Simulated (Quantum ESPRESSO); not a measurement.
# Bands by layer and vacuum level of bilayer P, part 3 of 5

How far below the vacuum do the levels of bilayer P lie, and where along the normal do they sit?

Quantum ESPRESSO 7.5; DFT, PBEsol, plane waves, ultrasoft GBRV pseudopotentials, scalar-relativistic.

So far: Set-up; Relaxation; Self-consistent run; Planar potential and vacuum level.

### Step 5. Projected DOS and spectra

projwfc.x splits the states by atom and shell, which the spectra need, since each shell has its own cross section.

projwfc.in

```
&projwfc
  prefix = 'pes'
  outdir = './tmp'
  filpdos = 'pes'
  ngauss = 0
  degauss = 0.00882
  DeltaE = 0.05
  Emin = -28.74
  Emax = 13.26
/
```

Run with:

```sh
$ OMP_NUM_THREADS=1 mpirun -n 4 projwfc.x -in projwfc.in > projwfc.out
```

Log:

```text
[banner, memory and clock lines left out]
Program PROJWFC v.7.5 starts

          URL

     ./tmp/pes.save/

     IMPORTANT: XC functional enforced from input :
     Exchange-correlation= PBESOL
                           (   1   4  10   8   0   0   0)
     Any further DFT definition will be discarded
     Please, verify this is what you really want

     negative rho (up, down):  3.194E-04 0.000E+00

     Gaussian broadening (read from input): ngauss,degauss=   0    0.008820

     Calling projwave ....
     one sub-group per band group will be used

     linear algebra parallelized on   4 procs

  Problem Sizes
  natomwfc =           32
  nx       =           16
  nbnd     =           30
  nkstot   =           20
  npwx     =         2437
  nkb      =          144

     Atomic states used for projection
     (read from pseudopotential files):

     state #   1: atom   1 (P  ), wfc  1 (l=0 m= 1)
     state #   2: atom   1 (P  ), wfc  2 (l=1 m= 1)
     state #   3: atom   1 (P  ), wfc  2 (l=1 m= 2)
     state #   4: atom   1 (P  ), wfc  2 (l=1 m= 3)
     state #   5: atom   2 (P  ), wfc  1 (l=0 m= 1)
     state #   6: atom   2 (P  ), wfc  2 (l=1 m= 1)
     state #   7: atom   2 (P  ), wfc  2 (l=1 m= 2)
     state #   8: atom   2 (P  ), wfc  2 (l=1 m= 3)
     state #   9: atom   3 (P  ), wfc  1 (l=0 m= 1)
     state #  10: atom   3 (P  ), wfc  2 (l=1 m= 1)
     state #  11: atom   3 (P  ), wfc  2 (l=1 m= 2)
     state #  12: atom   3 (P  ), wfc  2 (l=1 m= 3)
     state #  13: atom   4 (P  ), wfc  1 (l=0 m= 1)
     state #  14: atom   4 (P  ), wfc  2 (l=1 m= 1)
     state #  15: atom   4 (P  ), wfc  2 (l=1 m= 2)
     state #  16: atom   4 (P  ), wfc  2 (l=1 m= 3)
[...]
state #  25: atom   7 (P  ), wfc  1 (l=0 m= 1)
     state #  26: atom   7 (P  ), wfc  2 (l=1 m= 1)
     state #  27: atom   7 (P  ), wfc  2 (l=1 m= 2)
     state #  28: atom   7 (P  ), wfc  2 (l=1 m= 3)
     state #  29: atom   8 (P  ), wfc  1 (l=0 m= 1)
     state #  30: atom   8 (P  ), wfc  2 (l=1 m= 1)
     state #  31: atom   8 (P  ), wfc  2 (l=1 m= 2)
     state #  32: atom   8 (P  ), wfc  2 (l=1 m= 3)

 k =   0.0000000000  0.0000000000  0.0000000000
==== e(   1) =   -14.73336 eV ====
     psi = 0.131*[#   9]+0.131*[#  13]+0.131*[#  17]+0.131*[#  21]+0.098*[#   1]
          +0.098*[#   5]+0.098*[#  25]+0.098*[#  29]+0.013*[#   2]+0.013*[#   6]
          +0.013*[#  26]+0.013*[#  30]+0.003*[#  10]+0.003*[#  11]+0.003*[#  14]
          +0.003*[#  15]+0.003*[#  18]+0.003*[#  19]+0.003*[#  22]+0.003*[#  23]
          +0.002*[#   3]+0.002*[#   7]+0.002*[#  27]+0.002*[#  31]
    |psi|^2 = 0.998
==== e(   2) =   -14.49747 eV ====
     psi = 0.115*[#   1]+0.115*[#   5]+0.115*[#  25]+0.115*[#  29]+0.092*[#   9]
          +0.092*[#  13]+0.092*[#  17]+0.092*[#  21]+0.026*[#  10]+0.026*[#  14]
          +0.026*[#  18]+0.026*[#  22]+0.010*[#   2]+0.010*[#   6]+0.010*[#  26]
          +0.010*[#  30]+0.003*[#   3]+0.003*[#   7]+0.003*[#  27]+0.003*[#  31]
          +0.003*[#  11]+0.003*[#  15]+0.003*[#  19]+0.003*[#  23]
    |psi|^2 = 0.998
==== e(   3) =   -12.17575 eV ====
     psi = 0.110*[#   1]+0.110*[#   5]+0.110*[#  25]+0.110*[#  29]+0.080*[#   9]
          +0.080*[#  13]+0.080*[#  17]+0.080*[#  21]+0.025*[#  10]+0.025*[#  14]
          +0.025*[#  18]+0.025*[#  22]+0.016*[#   3]+0.016*[#   7]+0.016*[#  27]
          +0.016*[#  31]+0.012*[#  11]+0.012*[#  15]+0.012*[#  19]+0.012*[#  23]
          +0.006*[#   2]+0.006*[#   6]+0.006*[#  26]+0.006*[#  30]
    |psi|^2 = 0.995
==== e(   4) =   -11.66064 eV ====
     psi = 0.107*[#   9]+0.107*[#  13]+0.107*[#  17]+0.107*[#  21]+0.093*[#   1]
          +0.093*[#   5]+0.093*[#  25]+0.093*[#  29]+0.020*[#  11]+0.020*[#  15]
          +0.020*[#  19]+0.020*[#  23]+0.017*[#   3]+0.017*[#   7]+0.017*[#  27]
          +0.017*[#  31]+0.011*[#   2]+0.011*[#   6]+0.011*[#  26]+0.011*[#  30]
          +0.001*[#  10]+0.001*[#  14]+0.001*[#  18]+0.001*[#  22]
    |psi|^2 = 0.993
==== e(   5) =    -8.44201 eV ====
     psi = 0.094*[#   9]+0.094*[#  13]+0.094*[#  17]+0.094*[#  21]+0.078*[#   1]
          +0.078*[#   5]+0.078*[#  25]+0.078*[#  29]+0.027*[#  11]+0.027*[#  15]
          +0.027*[#  19]+0.027*[#  23]+0.022*[#   3]+0.022*[#   7]+0.022*[#  27]
          +0.022*[#  31]+0.016*[#   2]+0.016*[#   6]+0.016*[#  26]+0.016*[#  30]
          +0.011*[#  10]+0.011*[#  14]+0.011*[#  18]+0.011*[#  22]
    |psi|^2 = 0.992
==== e(   6) =    -8.30377 eV ====
     psi = 0.087*[#   1]+0.087*[#   5]+0.087*[#  25]+0.087*[#  29]+0.082*[#   9]
          +0.082*[#  13]+0.082*[#  17]+0.082*[#  21]+0.023*[#   3]+0.023*[#   7]
[...]
+0.016*[#   2]+0.016*[#   6]+0.016*[#  26]+0.016*[#  30]
    |psi|^2 = 0.993
==== e(   7) =    -5.79142 eV ====
     psi = 0.147*[#  10]+0.147*[#  14]+0.147*[#  18]+0.147*[#  22]+0.055*[#   2]
[...]
|psi|^2 = 0.985
==== e(   8) =    -5.05515 eV ====
     psi = 0.107*[#   2]+0.107*[#   6]+0.107*[#  26]+0.107*[#  30]+0.085*[#  11]
[...]
+0.004*[#   9]+0.004*[#  13]+0.004*[#  17]+0.004*[#  21]
    |psi|^2 = 0.979
==== e(   9) =    -4.29441 eV ====
     psi = 0.116*[#  11]+0.116*[#  15]+0.116*[#  19]+0.116*[#  23]+0.078*[#   2]
[...]
|psi|^2 = 0.980
==== e(  10) =    -4.27779 eV ====
     psi = 0.086*[#   1]+0.086*[#   5]+0.086*[#  25]+0.086*[#  29]+0.078*[#   9]
[...]
+0.006*[#   2]+0.006*[#   6]+0.006*[#  26]+0.006*[#  30]
    |psi|^2 = 0.991
==== e(  11) =    -3.75122 eV ====
     psi = 0.144*[#   3]+0.144*[#   7]+0.144*[#  27]+0.144*[#  31]+0.047*[#  10]
[...]
+0.003*[#   2]+0.003*[#   6]+0.003*[#  26]+0.003*[#  30]
    |psi|^2 = 0.976
==== e(  12) =    -3.53106 eV ====
     psi = 0.092*[#   9]+0.092*[#  13]+0.092*[#  17]+0.092*[#  21]+0.090*[#   1]
[...]
+0.005*[#  10]+0.005*[#  14]+0.005*[#  18]+0.005*[#  22]
    |psi|^2 = 0.994
==== e(  13) =    -3.08650 eV ====
     psi = 0.141*[#  12]+0.141*[#  16]+0.141*[#  20]+0.141*[#  24]+0.104*[#   4]
          +0.104*[#   8]+0.104*[#  28]+0.104*[#  32]
    |psi|^2 = 0.982
==== e(  14) =    -2.89792 eV ====
     psi = 0.136*[#   4]+0.136*[#   8]+0.136*[#  28]+0.136*[#  32]+0.109*[#  12]
          +0.109*[#  16]+0.109*[#  20]+0.109*[#  24]
    |psi|^2 = 0.981
==== e(  15) =    -1.57199 eV ====
     psi = 0.140*[#   3]+0.140*[#   7]+0.140*[#  27]+0.140*[#  31]+0.072*[#  11]
[...]
|psi|^2 = 0.977
==== e(  16) =    -1.36623 eV ====
     psi = 0.139*[#   4]+0.139*[#   8]+0.139*[#  28]+0.139*[#  32]+0.103*[#  12]
          +0.103*[#  16]+0.103*[#  20]+0.103*[#  24]
    |psi|^2 = 0.967
[...]
+0.107*[#   8]+0.107*[#  28]+0.107*[#  32]
[...]
+0.001*[#   1]+0.001*[#   5]+0.001*[#  25]+0.001*[#  29]
[...]
+0.003*[#   1]+0.003*[#   5]+0.003*[#  25]+0.003*[#  29]
[...]
+0.012*[#   3]+0.012*[#   7]+0.012*[#  27]+0.012*[#  31]
[...]
+0.026*[#  29]
[...]
+0.006*[#  10]+0.006*[#  14]+0.006*[#  18]+0.006*[#  22]
[...]
+0.100*[#   8]+0.100*[#  28]+0.100*[#  32]
[...]
+0.113*[#  16]+0.113*[#  20]+0.113*[#  24]
[...]
psi = 0.004*[#   2]+0.004*[#   6]+0.004*[#  26]+0.004*[#  30]
[...]
psi = 0.002*[#  11]+0.002*[#  15]+0.002*[#  19]+0.002*[#  23]
[...]
k =   0.0000000000  0.1650622616  0.0000000000
[...]
+0.002*[#  27]+0.002*[#  31]
[...]
+0.002*[#  19]+0.002*[#  23]
[...]
+0.004*[#  20]+0.004*[#  24]
[...]
+0.001*[#  18]+0.001*[#  22]
[...]
+0.002*[#  20]+0.002*[#  24]
[...]
+0.003*[#  28]+0.003*[#  32]
[...]
+0.001*[#  20]+0.001*[#  24]
[...]
+0.006*[#   7]+0.006*[#  27]+0.006*[#  31]
[...]
+0.003*[#   8]+0.003*[#  28]+0.003*[#  32]
[...]
+0.003*[#   7]+0.003*[#  27]+0.003*[#  31]
[...]
+0.001*[#  14]+0.001*[#  18]+0.001*[#  22]
[...]
+0.004*[#   2]+0.004*[#   6]+0.004*[#  26]+0.004*[#  30]
[...]
+0.006*[#  13]+0.006*[#  17]+0.006*[#  21]
[...]
+0.001*[#   9]+0.001*[#  13]+0.001*[#  17]+0.001*[#  21]
[...]
+0.002*[#   7]+0.002*[#  27]+0.002*[#  31]
[...]
+0.002*[#   8]+0.002*[#  28]+0.002*[#  32]
[...]
+0.003*[#  14]+0.003*[#  18]+0.003*[#  22]
[...]
+0.004*[#   6]+0.004*[#  26]+0.004*[#  30]
[...]
+0.001*[#  18]+0.001*[#  22]
[...]
+0.001*[#  21]
[...]
psi = 0.002*[#  11]+0.002*[#  15]+0.002*[#  19]+0.002*[#  23]
[...]
k =   0.0000000000  0.3301245233  0.0000000000
[...]
+0.001*[#  27]+0.001*[#  31]
[...]
+0.002*[#  19]+0.002*[#  23]
[...]
+0.005*[#  26]+0.005*[#  30]
[...]
+0.001*[#  18]+0.001*[#  22]
[...]
+0.005*[#  19]+0.005*[#  23]
[...]
+0.006*[#  27]+0.006*[#  31]
[...]
+0.002*[#  15]+0.002*[#  19]+0.002*[#  23]
[...]
+0.002*[#  19]+0.002*[#  23]
[...]
+0.001*[#  17]+0.001*[#  21]
[...]
+0.011*[#  21]
[...]
+0.013*[#  29]
[...]
k =   0.0000000000  0.4951867849  0.0000000000
[...]
k =   0.0000000000 -0.6602490466  0.0000000000
[...]
k =   0.1666666667  0.0000000000  0.0000000000
[...]
+0.017*[#   1]+0.017*[#   5]+0.017*[#  25]+0.017*[#  29]
[...]
+0.012*[#   1]+0.012*[#   5]+0.012*[#  25]+0.012*[#  29]
[...]
k =   0.1666666667  0.1650622616  0.0000000000
[...]
+0.004*[#  10]+0.004*[#  14]+0.004*[#  18]+0.004*[#  22]
[...]
+0.002*[#   5]+0.002*[#  25]+0.002*[#  29]
[...]
+0.002*[#  16]+0.002*[#  20]+0.002*[#  24]
[...]
+0.015*[#  21]+0
[... cut ...]
[...]
+0.003*[#   9]+0.003*[#  13]+0.003*[#  17]+0.003*[#  21]
[...]
k =   0.3333333333 -0.6602490466  0.0000000000
[...]
+0.007*[#  10]+0.007*[#  14]+0.007*[#  18]+0.007*[#  22]
[...]
+0.007*[#  10]+0.007*[#  14]+0.007*[#  18]+0.007*[#  22]
[...]
+0.010*[#   2]+0.010*[#   6]+0.010*[#  26]+0.010*[#  30]
[...]
+0.010*[#   2]+0.010*[#   6]+0.010*[#  26]+0.010*[#  30]
[...]
+0.008*[#  20]+0.008*[#  24]
[...]
+0.008*[#  20]+0.008*[#  24]
[...]
+0.007*[#  28]+0.007*[#  32]
[...]
+0.007*[#  28]+0.007*[#  32]
[...]
+0.007*[#  27]+0.007*[#  31]
[...]
+0.007*[#  27]+0.007*[#  31]
[...]
+0.002*[#   7]+0.002*[#  27]+0.002*[#  31]
    |psi|^2 = 0.682
==== e(  24) =     3.22128 eV ====
     psi = 0.073*[#  10]+0.073*[#  14]+0.073*[#  18]+0.073*[#  22]+0.050*[#   2]
[...]
+0.002*[#   7]+0.002*[#  27]+0.002*[#  31]
    |psi|^2 = 0.682
==== e(  25) =     3.49310 eV ====
     psi = 0.064*[#  11]+0.064*[#  15]+0.064*[#  19]+0.064*[#  23]+0.046*[#   3]
[...]
+0.002*[#  13]+0.002*[#  17]+0.002*[#  21]
    |psi|^2 = 0.797
==== e(  26) =     3.49310 eV ====
     psi = 0.064*[#  11]+0.064*[#  15]+0.064*[#  19]+0.064*[#  23]+0.046*[#   3]
[...]
+0.002*[#  13]+0.002*[#  17]+0.002*[#  21]
    |psi|^2 = 0.797
==== e(  27) =     4.10353 eV ====
     psi = 0.049*[#  11]+0.049*[#  15]+0.049*[#  19]+0.049*[#  23]+0.047*[#   3]
[...]
+0.001*[#   5]+0.001*[#  25]+0.001*[#  29]
    |psi|^2 = 0.738
==== e(  28) =     4.10356 eV ====
     psi = 0.049*[#  11]+0.049*[#  15]+0.049*[#  19]+0.049*[#  23]+0.048*[#   3]
[...]
+0.001*[#   5]+0.001*[#  25]+0.001*[#  29]
    |psi|^2 = 0.738
==== e(  29) =     5.44239 eV ====
     psi = 0.039*[#   4]+0.039*[#   8]+0.039*[#  28]+0.039*[#  32]+0.038*[#  11]
[...]
+0.029*[#  24]+0.013*[#   2]+0.013*[#   6]+0.013*[#  26]+0.013*[#  30]
          +0.008*[#  10]+0.008*[#  14]+0.008*[#  18]+0.008*[#  22]+0.007*[#   1]
          +0.007*[#   5]+0.007*[#  25]+0.007*[#  29]+0.002*[#   9]+0.002*[#  13]
          +0.002*[#  17]+0.002*[#  21]
    |psi|^2 = 0.689
==== e(  30) =     5.44241 eV ====
     psi = 0.039*[#   4]+0.039*[#   8]+0.039*[#  28]+0.039*[#  32]+0.038*[#  11]
          +0.038*[#  15]+0.038*[#  19]+0.038*[#  23]+0.037*[#   3]+0.037*[#   7]
          +0.037*[#  27]+0.037*[#  31]+0.029*[#  12]+0.029*[#  16]+0.029*[#  20]
          +0.029*[#  24]+0.013*[#   2]+0.013*[#   6]+0.013*[#  26]+0.013*[#  30]
          +0.008*[#  10]+0.008*[#  14]+0.008*[#  18]+0.008*[#  22]+0.007*[#   1]
          +0.007*[#   5]+0.007*[#  25]+0.007*[#  29]+0.002*[#   9]+0.002*[#  13]
          +0.002*[#  17]+0.002*[#  21]
    |psi|^2 = 0.689

 k =  -0.5000000000  0.0000000000  0.0000000000
==== e(   1) =   -13.38544 eV ====
     psi = 0.122*[#   9]+0.122*[#  13]+0.122*[#  17]+0.122*[#  21]+0.062*[#   1]
```

The job ended after 1.5 s (4 MPI ranks of Intel Xeon 6975P-C (Granite Rapids), shared host; 5.4 s of CPU time).

This step gave:

* zero of energy: Fermi level
* share of occupied states in no projected shell: 0.0158 of the occupied states in the window
* DOS at the Fermi level: 0.743 states/eV/cell

The DOS has structure finer than the step of the table below, so its rows give means over 1 eV, whole bins alone (the curve runs from -16.3 to 2.27 eV). Peaks (eV: height): total -5.8: 5.78, -5.4: 5.83, -4.1: 7.58, -2.4: 5.23, -1.8: 6.21, 1.3: 4.82, 2.2: 9.69; P 3p -5.8: 5.24, -5.4: 4.82, -4.1: 6.55, -2.4: 4.31, -1.8: 5.14, 1.3: 3.51, 2.2: 6.89; P 3s -15.1: 1.69, -14.4: 1.77, -13.8: 2.12, -13.1: 3.06, -10.4: 2.80, -9.7: 2.52, -8.9: 1.4.

Table of DOS by E, zero at the Fermi level; means over each step; values in states/eV/cell:

```csv
E (eV),total,P 3p,P 3s
-15,1.58,0.393,1.19
-14,2.11,0.583,1.52
-13,2.81,0.743,2.05
-12,0.988,0.281,0.703
-11,0.893,0.347,0.538
-10,3.50,1.37,2.10
-9,1.56,0.683,0.860
-8,0.759,0.366,0.384
-7,2.10,1.62,0.449
-6,4.24,3.78,0.397
-5,3.63,3.00,0.568
-4,4.84,4.23,0.510
-3,3.88,3.35,0.417
-2,4.72,3.92,0.669
-1,1.67,1.40,0.218
0,0.847,0.655,0.106
1,4.03,2.87,0.600
```

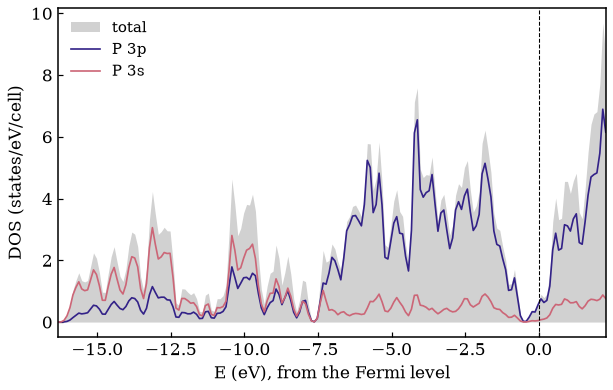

DOS against E.

Sums over each group's atoms; a table of it gives point samples, which can step over narrow peaks. Table of DOS of the group by E, zero at the Fermi level; 7 of 8 lines; values in states/eV:

```csv
E (eV),layer 2: P 3p,layer 3: P 3p,layer 1: P 3p,other layers: P 3p,layer 2: P 3s,layer 3: P 3s,layer 1: P 3s
-16,0.0100,0.0100,0.0142,0.0142,0.0956,0.0956,0.0746
-14,0.144,0.144,0.137,0.137,0.354,0.354,0.347
-12,0.0730,0.0730,0.0724,0.0724,0.180,0.180,0.180
-10,0.365,0.365,0.320,0.320,0.536,0.536,0.506
-8,0.114,0.114,0.135,0.135,0.132,0.132,0.111
-6,0.945,0.945,0.913,0.913,0.0721,0.0721,0.0757
-4,1.16,1.16,1.30,1.30,0.174,0.174,0.140
-2,0.935,0.935,1.04,1.04,0.192,0.192,0.154
0,0.149,0.149,0.120,0.120,0.0154,0.0154,0.0141
2,1.36,1.36,1.31,1.31,0.182,0.182,0.192
```

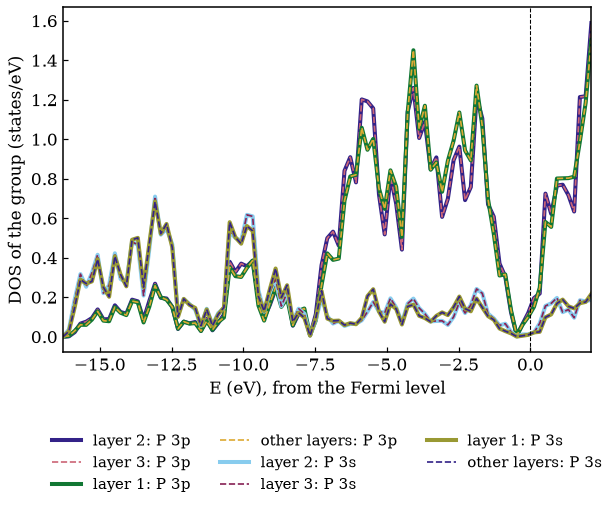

DOS of the group against E.

This run's widths, added to any smearing of the DOS itself: Gaussian 0.6 eV, Lorentzian 0.05 eV plus 0.03 an eV of depth. Intensity against binding energy, zero at the Fermi level; values in % of the maximum within 13 eV:

```csv
binding energy (eV),21.2 eV,60 eV,150 eV,1486.7 eV,8047.8 eV
0,5.25,5.30,5.32,3.36,1.99
2,91.9,96.0,95.2,63.9,40.6
4,99.7,99.7,99.7,60.5,34.6
6,82.7,81.3,81.8,48.1,26.3
8,15.1,25.2,23.4,29.9,27.6
10,34.5,72.9,66.0,99.7,96.9
12,-,32.0,28.3,47.6,47.5
14,-,51.1,45.1,77.1,77.4
16,-,16.6,14.5,26.6,27.1
```

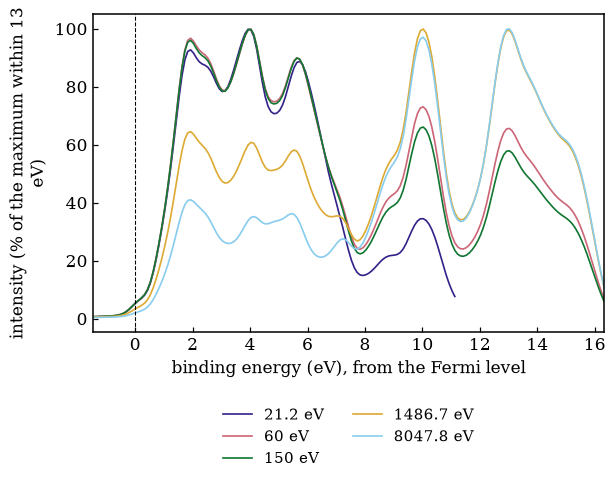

Intensity, plotted against binding energy.

Maxima picked by a test of local sharpness, so broad peaks and shoulders can be missing; peaks within 0.45 eV of a curve's cut are left out. Valence peaks, by row:

```csv
photon energy (eV),binding energy (eV),height (% of the maximum within 13 eV),main shell,its share (%)
21.2,10,34.55,P 3p,75.8
21.2,5.703,88.83,P 3p,97.07
21.2,3.953,100,P 3p,97.4
21.2,1.903,92.82,P 3p,96.48
60,13,65.71,P 3s,79.58
60,10,73.13,P 3s,68.69
60,5.653,90.03,P 3p,82.01
60,4.003,100,P 3p,84.46
60,1.903,96.8,P 3p,80.36
150,13,57.98,P 3s,76.11
150,10,66.16,P 3s,64.22
150,5.653,89.98,P 3p,84.93
150,4.003,100,P 3p,86.8
150,1.903,96.09,P 3p,83.18
1487,13,99.66,P 3s,94.81
1487,10,100,P 3s,91.15
1487,5.553,58.21,P 3s,51.81
1487,4.053,60.89,P 3p,52.67
1487,1.903,64.57,P 3s,53.97
8048,13,100.1,P 3s,99.24
8048,10,97.16,P 3s,98.65
8048,7.253,27.55,P 3s,94.96
8048,5.453,36.25,P 3s,88.94
8048,4.103,35.23,P 3s,86.7
8048,1.903,41.06,P 3s,89.3
```

(Part 3 of 5 ends here.)

[Logs are printed without paths, hosts, clocks, repeated set-up lines and the standing remarks that a program may print on its own settings, such as how far it seeks lower states.]

[Hosts, paths, dates, database ids (printed as entryN), source tags and the programs' standing remarks are cut or masked in the printed files.]

[Maps of the electrostatic potential energy from the unnamed code leave out the sawtooth potential of an applied field or a dipole correction, so their vacuum need not be flat; work functions include it.]
